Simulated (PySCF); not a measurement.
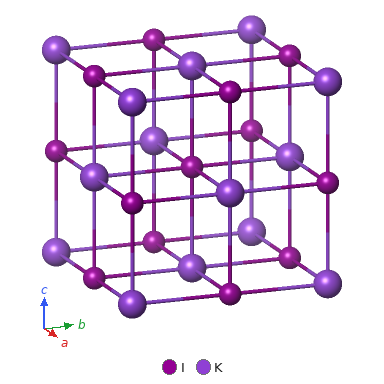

System: KI, space group Fm-3m (No. 225). The picture shows the conventional cell.

Starting cell:
```yaml
crystal:
  lattice:
    - [0.00000, 3.53277, 3.53277]
    - [3.53277, 0.00000, 3.53277]
    - [3.53277, 3.53277, 0.00000]
  atoms:
    - { symbol: I, position: [0.50000, 0.50000, 0.50000] }
    - { symbol: K, position: [0.00000, 0.00000, 0.00000] }
```

Method: periodic DFT in Gaussian orbitals, no spin polarisation; energies at scaled volumes of the given cell, shape and fractions fixed, counted from the fit's minimum, third-order Birch-Murnaghan fit (PySCF 2.14.0). Level: PBEsol.

k mesh 3×3×3; occupations Fermi–Dirac; smearing width 0.05 eV; potentials DZVP MOLOPT SR/GTH PBE; density cutoff 86 Ha; program settings basis I DZVP-MOLOPT-SR-GTH-q7, basis K DZVP-MOLOPT-SR-GTH-q9.

Predict the energy against volume. The volume takes the values 41.45, 42.33, 43.21, 44.09, 44.97, 45.85, 46.74 Å³/atom.

A third-order Birch–Murnaghan fit gives V0 = 43.88 Å³/atom, B0 = 12.1 GPa and B′ = 5.2. The energy is 5.76 meV/atom at volume 41.45 Å³/atom and 6.17 meV/atom at 46.74 Å³/atom; the lowest computed point is at volume 44.09 Å³/atom (0.03 meV/atom), and no other minimum shows.

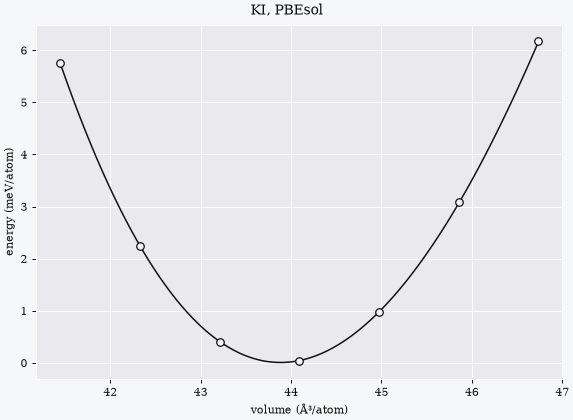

Note: coarse k mesh.

Run time: a run of the PySCF calculation behind this (2 atoms in its input) took 17 min of wall time on 4 threads of Arm Neoverse V2. The host was shared, so the time is rough.
